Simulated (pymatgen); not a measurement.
# X-ray and neutron powder patterns of V₂Pb₃O₈

V₂Pb₃O₈ (space group R3̄m, No. 166), a = 5.982 Å and c = 20.478 Å. Both patterns were computed from this one structure by kinematic theory, for Cu Kα radiation (1.5418 Å) and neutrons of 2.52 Å (nuclear scattering alone). The axis Q = 4π sin θ/λ doesn’t depend on the wavelength, so lines of the same planes stand at the same place.

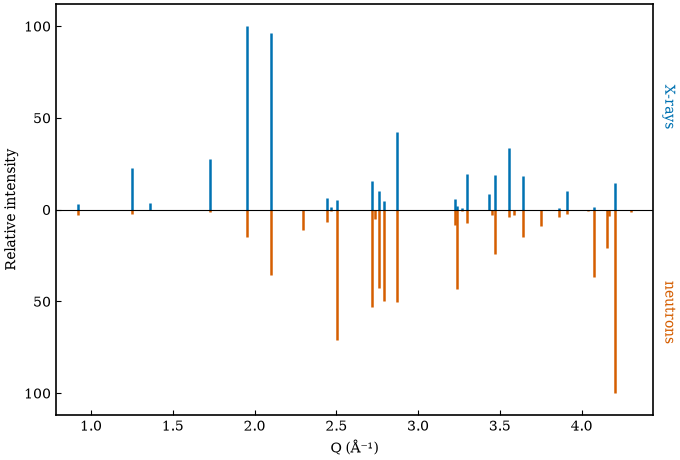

In the range that both cover, (015) (d = 3.213 Å) is the strongest line with X-rays and (220) (d = 1.496 Å) with neutrons. (220) goes from 14 % with X-rays to 100 % with neutrons. (015) goes from 100 % with X-rays to 15 % with neutrons. X-rays scatter from electrons, so Pb with 82 of them outweighs O with 8, and the atoms' scattering falls off towards high Q. Neutrons scatter from nuclei, without such a fall-off, and with scattering lengths that have nothing to do with the number of electrons: 9.4 fm for Pb, −0.4 fm for V and 5.8 fm for O. The negative sign of V means a phase opposite to that of the other nuclei. The X-ray pattern was computed with B factors of 0.5 to 0.9 Å², the neutron pattern with the atoms at rest. Both patterns are scaled to their strongest line in the range shown; lines under about 0.5 % are missing.

What the underlying runs cost (pymatgen, V2Pb3O8), all on 1 thread of Arm Neoverse V1, shared host:

| run | wall time |
| --- | --- |
| X-ray powder pattern | 1.6 s |
| neutron powder pattern | 1.6 s |
